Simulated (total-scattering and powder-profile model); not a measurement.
# Reading crystallite size from peak widths: K₂SO₃

K₂SO₃ in the trigonal space group P3̄m1; a = 6.036 Å and c = 7.117 Å (computed by DFT). The lines were simulated for Cu Kα₁ radiation with everything equal but the crystallites: large ones, ones of 100 nm and 5 nm, and ones with a microstrain of 0.2 %. The left panel shows the shape that the simulation gives one line, without its neighbours; the right one shows the widths of all lines.

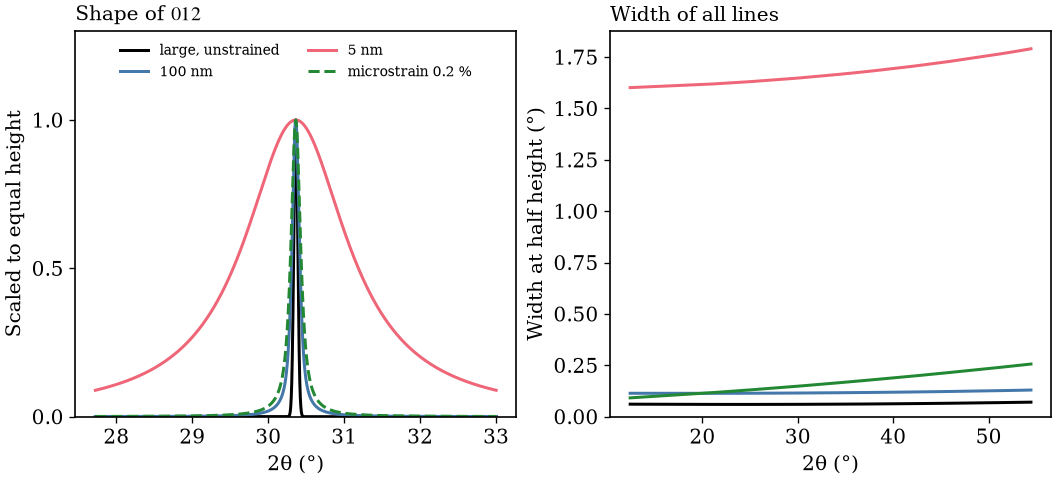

(012) at 30.4° is 0.060° wide for large, unstrained crystallites, which is the instrument's share, and 1.649° for crystallites of 5 nm. Scherrer's formula D = 0.9λ/(β cos θ), with the difference of 1.589° as β, gives 5.2 nm, close to the 5 nm put in. Microstrain, a spread of the lattice constants, broadens lines by 4ε tan θ and so acts most at high angles (0.091° to 0.256° wide over this range at 0.2 %), while the size broadens them by 1/cos θ, nearly evenly at low angles. That difference tells the two apart. Whether K₂SO₃ takes this structure at room conditions isn't tested here.
